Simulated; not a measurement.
# Decaying states in the gap of K2S

How good a tunnel barrier is K2S, and along which direction does it leak most?

Main program and level: unnamed code; PBE DFT, plane waves, PAW files, in the first sound run; inputs show where later runs differ.

## (1) Starting point

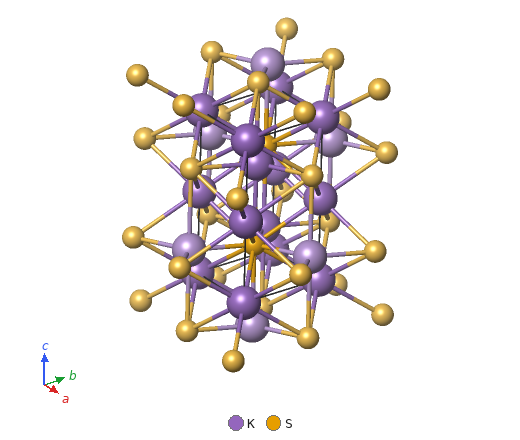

Start, viewed slightly off an axis; potassium purple, sulfur orange. Some periodic images of atoms are drawn too.

## (2) The bulk crystal and its band edges

The energy window and the wavevectors of the next steps follow from the band edges, so these are searched first, off the mesh as well.

input.yaml reads:

```yaml
crystal:
  lattice:
    - [5.3027038386, 0.0, 0.0]
    - [-2.6513519193, 4.592276233, 0.0]
    - [0.0, 0.0, 7.293883]
  atoms:
    - { symbol: K, position: [0.6666666667, 0.3333333333, 0.75] }
    - { symbol: K, position: [0.0, 0.0, 0.0] }
    - { symbol: K, position: [0.0, 0.0, 0.5] }
    - { symbol: K, position: [0.3333333333, 0.6666666667, 0.25] }
    - { symbol: S, position: [0.3333333333, 0.6666666667, 0.75] }
    - { symbol: S, position: [0.6666666667, 0.3333333333, 0.25] }
kpoints:
  mp_grid: { grid: [5, 5, 3] }
  band_path: { path: [VBM, CBM], npoints: 30 }
scf:
  occupations: { method: fixed }
hamiltonian:
  xc: pbe
output:
  eigenvalues: true
```

Launch:

```
$ dft run input.yaml --threads 2 --pin off --max-ram 4096MiB --backend cpu --events-out ev --progress --plain --runs-dir out
```

Numbers of over 12 decimals in the logs are rounded to 6 here.

What it wrote:

```text
Engine: dft, aarch64-unknown-linux-gnu
Pseudopotentials: kind: paw
Pseudopotential: K, paw, valence charge 9, recommended cutoff 420 eV (normal), K.paw
Pseudopotential: S, paw, valence charge 6, recommended cutoff 420 eV (normal), S.paw
Functional definition: PBE
  parameter kappa = 0.804
  parameter beta = 0.066725
  exchange = pbe_x(kappa = kappa, mu = beta*pi^2/3)
  correlation = pbe_c(beta = beta)
Crystal: 6 atoms, lattice volume = 177.617 Å³
Basis set: ecut = 420 eV, 3475 PW (Γ)
Bands: 30, of which v1, the nominal top of the filled ones, is band 24 counted from 1 (23 counted from 0)
Symmetry: 24 space group operations
Space group: P63/mmc (ITA 194), of the structure as read, at distance tolerance 5.6e-5 Å
k-points: 10 of 75
Non-local potential: K, projectors of the file, l = 0: 3, l = 1: 2, l = 2: 2
Non-local potential: S, projectors of the file, l = 0: 2, l = 1: 2, l = 2: 2
PAW form: soft (Blöchl's): semilocal exchange-correlation on the pseudo side does not see the compensation charge
PAW one-centre angular grid: K, 110 points (default); XC on 64 Gauss nodes
PAW one-centre angular grid: S, 110 points (default); XC on 64 Gauss nodes
Initial density: superposition of atomic densities (neutral atoms: chi_scale 0, normalization atom), corrected by the library's trained network
Initial wavefunctions: pseudopotential atomic-orbital guess
Functional: x = pbe(κ = 0.804, μ = 0.219515), c = pbe(β = 0.066725)
SCF iter   1: F=—  HF=-7961.201112 eV  |F-HF|=—  |Δ(HF+E_count)|=         —  Δρ=4.81e-4  dr2=4.24e-4  ethr=1.77e-3  ⟨swp⟩=4.8  Hψ=1092  notcnv=0  defer=36
preconditioner: auto → Resta (q_TF=auto, 2.194 Å⁻¹)  ε∞=2.6  [insulator: Δε(μ)=2.049 eV  Ē_g=13.989 eV  n_scr=22 (ndim 8)  ℏωp=17.6 eV  f_vac=0.000  ε∞_Penn≈2.6]
SCF iter   2: F=—  HF=-7961.198480 eV  |F-HF|=—  |Δ(HF+E_count)|=   2.63e-3  Δρ=2.71e-4  dr2=1.89e-4  ethr=8.84e-7  ⟨swp⟩=2.2  Hψ=642  notcnv=0  defer=40
SCF iter   3: F=—  HF=-7961.198598 eV  |F-HF|=—  |Δ(HF+E_count)|=   1.18e-4  Δρ=1.47e-4  dr2=4.77e-5  ethr=3.94e-7  ⟨swp⟩=2.9  Hψ=536  notcnv=0  defer=40
SCF iter   4: F=—  HF=-7961.198603 eV  |F-HF|=—  |Δ(HF+E_count)|=   4.65e-6  Δρ=6.25e-5  dr2=7.30e-6  ethr=9.95e-8  ⟨swp⟩=2.0  Hψ=345  notcnv=0  defer=26
SCF iter   5: F=—  HF=-7961.198602 eV  |F-HF|=—  |Δ(HF+E_count)|=   5.98e-7  Δρ=1.92e-5  dr2=7.77e-7  ethr=1.52e-8  ⟨swp⟩=2.0  Hψ=412  notcnv=0  defer=26
SCF iter   6: F=-7961.198602 eV  HF=-7961.198602 eV  |F-HF|=8.10e-10  |Δ(HF+E_count)|=   1.71e-7  Δρ=1.97e-6  dr2=7.52e-9  ethr=2.08e-10  ⟨swp⟩=8.9  Hψ=1421  notcnv=0
SCF 1 converged in 6 iterations: F = -7961.198602 eV  dr2 = 7.52e-9
  greatest PAW one-centre occupation: 0.988 electrons in one spin orbital (limit 2), on the K atom at site 3 (counted from 0), in its partial waves of l = 0
NSCF: frozen V_eff on 28 k-points
NSCF: frozen V_eff on 23 k-points
[...]
SCF converged after 6 iterations
Free energy (F): -7961.198602 eV
Harris-Foulkes:  -7961.198602 eV  (|F-HF|=8.10e-10)
Internal energy: -7961.198602 eV  (E = F + TS)
E sigma→0 (E₀):  -7961.198602 eV
Fermi energy:    4.092384 eV
--- Per-component energies (eV) ---
  E_band       = -416.334862
  E_kinetic    = 1230.827796
  E_local      = -2443.036298  (includes V_loc(G=0)·N_el)
  E_nonlocal   = 107.342907
  E_hartree    = 825.533002
  E_xc         = -736.942248
  E_vxc        = -837.123697  (∫ρ·V_xc dr)
  E_paw        = -4327.924429  (= ΣΔE_a)
  E_vpaw       = -125.411926  (= ΣTr[D̂ρ^β])
  E_aug_tail   = -0.000010  (compensation charges beyond the density's cutoff)
  E_ewald      = -2616.999322
  E_smearing   = -0.000000  (= −TS)
  E_closure    = -0.000000  (closes the sum)
  Σ components = -7961.198602   (vs F -7961.198602, Δ=0.00e0)
--- Band table (eV; the first three rows and the last of 10) ---
  k-point 0: bands = [... 20 lower, 3.1942, 3.5585, 3.5585, 4.0924, 6.1462, 8.1353, 8.5936, 8.5936, ... 2 higher]
  k-point 1: bands = [... 20 lower, 3.2729, 3.4533, 3.4533, 3.5416, 6.9007, 8.1341, 8.9056, 8.9510, ... 2 higher]
  k-point 2: bands = [... 20 lower, 3.2316, 3.2774, 3.5816, 3.9388, 6.8828, 8.1884, 8.5747, 8.7617, ... 2 higher]
  k-point 9: bands = [... 20 lower, 3.3062, 3.5201, 3.5454, 3.6112, 7.9380, 8.3480, 9.0873, 9.2004, ... 2 higher]
```

The job ended after 11 s (2 threads of Arm Neoverse N1, shared host; peak memory 0.37 GiB).

Reading the cycles: dr2 is the Hartree energy of the density residual (eV), the measure of convergence; HF is the Harris–Foulkes estimate of the energy, which meets the free energy F at convergence.

Numbers from this step:

```
free energy         : -7961.1986 eV
Fermi energy        : 4.092 eV
gap on the k-mesh   : 2.054 eV
gap on path         : 2.054 eV, by band count; negative where bands overlap
direct gap on path  : 2.054 eV
edge places on path : 0, 0 1/A along the path
```

Levels at VBM (eV): -1.19, -0.90, -0.90, -0.53, -0.53, 0.00, 2.05, 4.04, 4.50, 4.50, 4.67, 4.93.

The searched edges give 2.05 eV, as on the mesh.

## (3) Decaying states in the gap

This step: PBE DFT, plane waves, PAW files; complex bands by layer matching along the plane's normal.

The same crystal is laid in a cell whose first two vectors span the (001) plane (indices of the standard conventional cell, whose axes can be ordered otherwise than in the bulk input). At fixed energy and wavevector in the plane the solver finds all kz, real and complex. A few wavevectors are listed, (0, 0) and (0.5, 0) in units of the plane's reciprocal vectors; the slowest state needn't be among them.

input.yaml reads:

```yaml
crystal:
  lattice:
    - [5.3027038386, 0.0, 0.0]
    - [2.6513519193, 4.592276233, 0.0]
    - [0.0, 0.0, 7.293883]
  atoms:
    - { symbol: K, position: [0.6666666667, 0.6666666667, 0.75] }
    - { symbol: K, position: [0.0, 0.0, 0.0] }
    - { symbol: K, position: [0.0, 0.0, 0.5] }
    - { symbol: K, position: [0.3333333333, 0.3333333333, 0.25] }
    - { symbol: S, position: [0.3333333333, 0.3333333333, 0.75] }
    - { symbol: S, position: [0.6666666667, 0.6666666667, 0.25] }
kpoints:
  mp_grid: { grid: [5, 5, 3] }
scf:
  occupations: { method: fixed }
hamiltonian:
  xc: pbe
output:
  eigenvalues: true
  transmission:
    leads: [[0, 0]]
    kpoints: [[0.0, 0.0], [0.5, 0.0]]
    e_range: [-1.0, 3.05]
    de: 0.08
```

What it wrote:

```text
[...]
Crystal: 6 atoms, lattice volume = 177.617 Å³
Basis set: ecut = 420 eV, 3475 PW (Γ)
Bands: 30, of which v1, the nominal top of the filled ones, is band 24 counted from 1 (23 counted from 0)
Symmetry: 24 space group operations
[...]
k-points: 10 of 75
[...]
SCF iter   1: F=—  HF=-7961.201089 eV  |F-HF|=—  |Δ(HF+E_count)|=         —  Δρ=4.76e-4  dr2=4.01e-4  ethr=1.77e-3  ⟨swp⟩=4.8  Hψ=1092  notcnv=0  defer=36
[...]
SCF iter   6: F=-7961.198602 eV  HF=-7961.198602 eV  |F-HF|=1.40e-9  |Δ(HF+E_count)|=   1.62e-7  Δρ=2.45e-6  dr2=1.01e-8  ethr=2.08e-10  ⟨swp⟩=8.8  Hψ=1481  notcnv=0
SCF 1 converged in 6 iterations: F = -7961.198602 eV  dr2 = 1.01e-8
[...]
transmission: 12 of 24 steps passed
transmission: 24 of 24 steps passed
SCF converged after 6 iterations
Free energy (F): -7961.198602 eV
[...]
Internal energy: -7961.198602 eV  (E = F + TS)
E sigma→0 (E₀):  -7961.198602 eV
Fermi energy:    4.092376 eV
[...]
--- Band table (eV; the first three rows and the last of 10) ---
  k-point 0: bands = [... 20 lower, 3.1942, 3.5585, 3.5585, 4.0924, 6.1462, 8.1353, 8.5936, 8.5936, ... 2 higher]
  k-point 1: bands = [... 20 lower, 3.2729, 3.4533, 3.4533, 3.5416, 6.9007, 8.1341, 8.9056, 8.9510, ... 2 higher]
  k-point 2: bands = [... 20 lower, 3.2316, 3.2774, 3.5816, 3.9388, 6.8828, 8.1884, 8.5747, 8.7617, ... 2 higher]
  k-point 9: bands = [... 20 lower, 3.3062, 3.5201, 3.5454, 3.6112, 7.9380, 8.3480, 9.0873, 9.2004, ... 2 higher]
--- Transmission ---
  basis      : 211 plane waves across, 12 finite elements along
  points     : 2, as listed
  energies   : 51 from -1.000000 to 3.000000 eV about the Fermi level, 0.080000 eV apart; the leads are filled to 1.026900 eV, and channels, transmission and decay are at 1.000000 eV
  crystal 0  : K4S2, at the sites [0, 0], period 7.2939 Å: whole cells are its period
    offset         : up to 0.0000 Å between an atom of the period and one for which it stands
    channels       : 0.000000e0 a spin
    conductance    : none, the energies end too early or step too widely for 300 K: set another output.transmission.e_range or a lower de, or, where they end at an eighth of basis.ecutwfc, a higher one
    slowest decay  : 0.2022 /Å at (0.0000, 0.0000)
```

Wall time 3.6 min (2 threads); peak memory 0.64 GiB.

Numbers from this step:

- level to which the leads are filled: 1.027 eV from the Fermi level
- decay constant at the filling level, zone centre: 0.2022 Å⁻¹
- decay constant at the filling level, slowest listed point: 0.2022 Å⁻¹

K parallel (0, 0); values up to 1.5 1/Å, a degenerate pair printed once or twice; energies at which all values exceed this have no row. The Im kz of the slowest decaying states by energy, zero at the highest filled level on the SCF mesh:

```csv
energy (eV),decay 1 (Å⁻¹),decay 2 (Å⁻¹),decay 3 (Å⁻¹),decay 4 (Å⁻¹)
-1.000,0.310,0.488,0.702,1.13
-0.520,0.0960,0.553,0.668,1.11
-0.040,0.452,0.578,0.631,1.09
0.520,0.181,0.541,0.582,0.590
1.000,0.202,0.535,0.564,0.590
1.480,0.180,0.484,0.563,0.585
1.960,0.0837,0.430,0.546,0.574
2.520,0.364,0.509,0.555,0.841
3.000,0.302,0.461,0.533,0.758
```

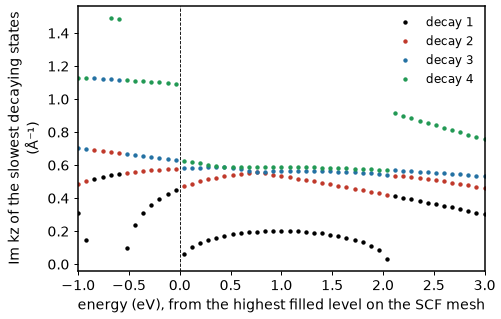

Im kz of the slowest decaying states, plotted against energy.

K parallel (0, 0). Re kz of states that move upwards against energy, zero at the highest filled level on the SCF mesh:

```csv
energy (eV),channel 1 (Å⁻¹),channel 2 (Å⁻¹),channel 3 (Å⁻¹)
-1.00,0.345,-,-
-0.76,-0.377,0.390,0.390
-0.52,-0.275,-,-
-0.28,-0.182,-,-
-0.04,-0.0624,-,-
0.20,-,-,-
0.44,-,-,-
0.68,-,-,-
0.92,-,-,-
1.08,-,-,-
1.32,-,-,-
1.56,-,-,-
1.80,-,-,-
2.04,-,-,-
2.28,0.141,-,-
2.52,0.213,-,-
2.76,0.275,-,-
3.00,0.333,-,-
```

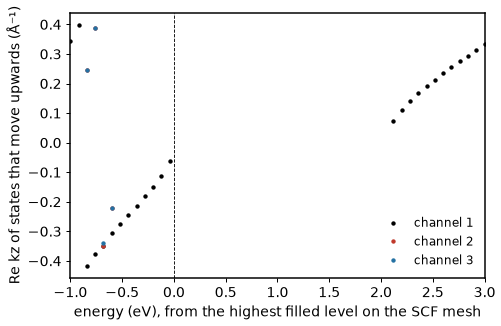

Re kz of states that move upwards, plotted against energy.

K parallel (0.5, 0); values up to 1.5 1/Å, a degenerate pair printed once or twice; energies at which all values exceed this have no row. Table of Im kz of the slowest decaying states by energy, zero at the highest filled level on the SCF mesh:

```csv
energy (eV),decay 1 (Å⁻¹),decay 2 (Å⁻¹),decay 3 (Å⁻¹),decay 4 (Å⁻¹)
-1.000,0.387,0.849,1.04,1.07
-0.520,0.440,0.916,1.01,1.04
-0.040,0.338,0.481,0.615,0.977
0.520,0.432,0.494,0.699,0.874
1.000,0.460,0.487,0.714,0.783
1.480,0.466,0.467,0.707,0.714
1.960,0.430,0.456,0.655,0.686
2.520,0.358,0.427,0.592,0.647
3.000,0.251,0.387,0.539,0.603
```

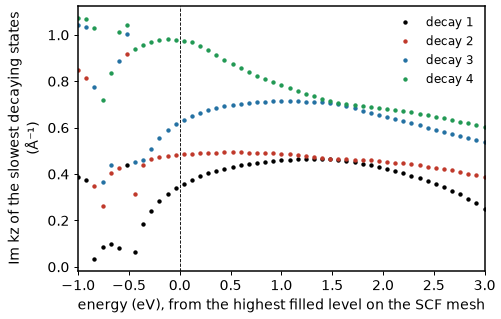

Im kz of the slowest decaying states against energy.

At the listed wavevectors the last open channel is at -0.04 eV and the next at +2.12 eV on the grid. At +1.00 eV, the grid energy nearest the filling level (the middle of the gap on the SCF mesh), the slowest state at the listed wavevectors decays with κ = 0.202 Å⁻¹, its amplitude falling by e over 4.9 Å. Through 1 nm of this crystal that state's transmission falls by exp(−2 × 0.202 Å⁻¹ × 10 Å) = 0.018.

## (4) Decay over the two-dimensional zone

The listed points could miss the slowest state, so one energy near mid-gap is solved on a mesh of 8×8.

Edit input.yaml of step 3 so:

```diff
@@ -20,6 +20,2 @@
   eigenvalues: true
-  transmission:
-    leads: [[0, 0]]
-    kpoints: [[0.0, 0.0], [0.5, 0.0]]
-    e_range: [-1.0, 3.05]
-    de: 0.08
+  transmission: { leads: [[0, 0]], kmesh: [8, 8], e_range: [1.03, 1.04], de: 0.05 }
```

What it wrote:

```text
[...]
Crystal: 6 atoms, lattice volume = 177.617 Å³
Basis set: ecut = 420 eV, 3475 PW (Γ)
Bands: 30, of which v1, the nominal top of the filled ones, is band 24 counted from 1 (23 counted from 0)
Symmetry: 24 space group operations
[...]
k-points: 10 of 75
[...]
SCF iter   1: F=—  HF=-7961.201089 eV  |F-HF|=—  |Δ(HF+E_count)|=         —  Δρ=4.76e-4  dr2=4.01e-4  ethr=1.77e-3  ⟨swp⟩=4.8  Hψ=1092  notcnv=0  defer=36
[...]
SCF iter   6: F=-7961.198602 eV  HF=-7961.198602 eV  |F-HF|=1.40e-9  |Δ(HF+E_count)|=   1.62e-7  Δρ=2.45e-6  dr2=1.01e-8  ethr=2.08e-10  ⟨swp⟩=8.8  Hψ=1481  notcnv=0
SCF 1 converged in 6 iterations: F = -7961.198602 eV  dr2 = 1.01e-8
[...]
transmission: 36 of 90 steps passed
transmission: 72 of 90 steps passed
transmission: 90 of 90 steps passed
SCF converged after 6 iterations
Free energy (F): -7961.198602 eV
[...]
Internal energy: -7961.198602 eV  (E = F + TS)
E sigma→0 (E₀):  -7961.198602 eV
Fermi energy:    4.092376 eV
[...]
--- Band table (eV; the first three rows and the last of 10) ---
  k-point 0: bands = [... 20 lower, 3.1942, 3.5585, 3.5585, 4.0924, 6.1462, 8.1353, 8.5936, 8.5936, ... 2 higher]
  k-point 1: bands = [... 20 lower, 3.2729, 3.4533, 3.4533, 3.5416, 6.9007, 8.1341, 8.9056, 8.9510, ... 2 higher]
  k-point 2: bands = [... 20 lower, 3.2316, 3.2774, 3.5816, 3.9388, 6.8828, 8.1884, 8.5747, 8.7617, ... 2 higher]
  k-point 9: bands = [... 20 lower, 3.3062, 3.5201, 3.5454, 3.6112, 7.9380, 8.3480, 9.0873, 9.2004, ... 2 higher]
--- Transmission ---
  basis      : 211 plane waves across, 9 finite elements along
  points     : 10, standing for a mesh of 8 x 8
  energies   : 1 from 1.030000 to 1.030000 eV about the Fermi level; the leads are filled to 1.026900 eV, and channels, transmission and decay are at 1.030000 eV
  crystal 0  : K4S2, at the sites [0, 0], period 7.2939 Å: whole cells are its period
[...]
channels       : 0.000000e0 a spin
    conductance    : none, crystal 0 has no channel at the energies, or these end too early or step too widely for 300 K: set another output.transmission.e_range or a lower de, or, where they end at an eighth of basis.ecutwfc, a higher one
    slowest decay  : 0.2021 /Å at (0.0000, 0.0000)
```

The job ended after 2.1 min (2 threads; peak memory 0.71 GiB; 60 s of CPU time).

This step gave:

```
least decay constant on the mesh : 0.2021 Å⁻¹
```

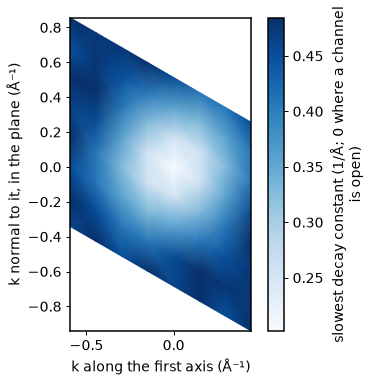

Slowest decay constant (1/Å; 0 where a channel is open) over k1 and k2. At 1.0300 eV from the Fermi level.

The least value on the mesh is 0.202 Å⁻¹ at +1.03 eV. At that energy the listed points give about 0.202 Å⁻¹ by interpolation, so the mesh holds no clearly slower state.

## (5) Band edges under strain, strain -0.04

This step: PBE DFT, plane waves, PAW files.

The edges again under strain -0.04, with the ions at fixed fractions.

Edit input.yaml of step 4 so:

```diff
@@ -2,4 +2,4 @@
   lattice:
-    - [5.3027038386, 0.0, 0.0]
-    - [2.6513519193, 4.592276233, 0.0]
+    - [5.0905956851, 0.0, 0.0]
+    - [2.5452978425, 4.4085851837, 0.0]
     - [0.0, 0.0, 7.293883]
@@ -14,2 +14,3 @@
   mp_grid: { grid: [5, 5, 3] }
+  band_path: { path: [VBM, CBM], npoints: 30 }
 scf:
@@ -20,2 +21 @@
   eigenvalues: true
-  transmission: { leads: [[0, 0]], kmesh: [8, 8], e_range: [1.03, 1.04], de: 0.05 }
```

What it wrote:

```text
[...]
Crystal: 6 atoms, lattice volume = 163.692 Å³
Basis set: ecut = 420 eV, 3187 PW (Γ)
Bands: 30, of which v1, the nominal top of the filled ones, is band 24 counted from 1 (23 counted from 0)
Symmetry: 24 space group operations
[...]
k-points: 10 of 75
[...]
SCF iter   1: F=—  HF=-7961.070673 eV  |F-HF|=—  |Δ(HF+E_count)|=         —  Δρ=5.08e-4  dr2=6.28e-4  ethr=1.77e-3  ⟨swp⟩=4.7  Hψ=1092  notcnv=0  defer=36
[...]
SCF iter   6: F=-7961.067397 eV  HF=-7961.067397 eV  |F-HF|=4.33e-9  |Δ(HF+E_count)|=   4.23e-8  Δρ=1.70e-6  dr2=4.31e-9  ethr=2.08e-10  ⟨swp⟩=10.9  Hψ=1342  notcnv=0
SCF 1 converged in 6 iterations: F = -7961.067397 eV  dr2 = 4.31e-9
[...]
NSCF: frozen V_eff on 28 k-points
[...]
SCF converged after 6 iterations
Free energy (F): -7961.067397 eV
[...]
Internal energy: -7961.067397 eV  (E = F + TS)
E sigma→0 (E₀):  -7961.067397 eV
Fermi energy:    4.659925 eV
[...]
--- Band table (eV; the first three rows and the last of 10) ---
  k-point 0: bands = [... 20 lower, 3.7256, 4.1210, 4.1210, 4.6599, 7.1471, 8.6329, 9.2041, 9.2041, ... 2 higher]
  k-point 1: bands = [... 20 lower, 3.8121, 4.0080, 4.0080, 4.0886, 7.9367, 9.1897, 9.4491, 9.6016, ... 2 higher]
  k-point 2: bands = [... 20 lower, 3.7677, 3.8392, 4.1657, 4.4776, 7.9018, 8.7912, 9.4070, 9.4456, ... 2 higher]
  k-point 9: bands = [... 20 lower, 3.9408, 4.0572, 4.0852, 4.1765, 8.7899, 9.1491, 9.8183, 9.9647, ... 2 higher]
```

Wall time 52 s (2 threads); peak memory 0.36 GiB.

This step gave:

- free energy: -7961.0674 eV
- Fermi energy: 4.660 eV
- gap on the k-mesh: 2.487 eV
- gap on path: 2.487 eV, by band count; negative where bands overlap
- direct gap on path: 2.487 eV

Levels at VBM (eV): -1.27, -0.93, -0.93, -0.54, -0.54, 0.00, 2.49, 3.97, 4.54, 4.54, 5.16, 5.26.

The searched edges give 2.49 eV, as on the mesh.

[end of part 1 of 3]

[Logs are printed without paths, hosts, clocks, repeated set-up lines and the standing remarks that a program may print on its own settings, such as how far it seeks lower states.]

[Hosts, paths, dates, database ids (printed as entryN), source tags and the programs' standing remarks are cut or masked in the printed files.]
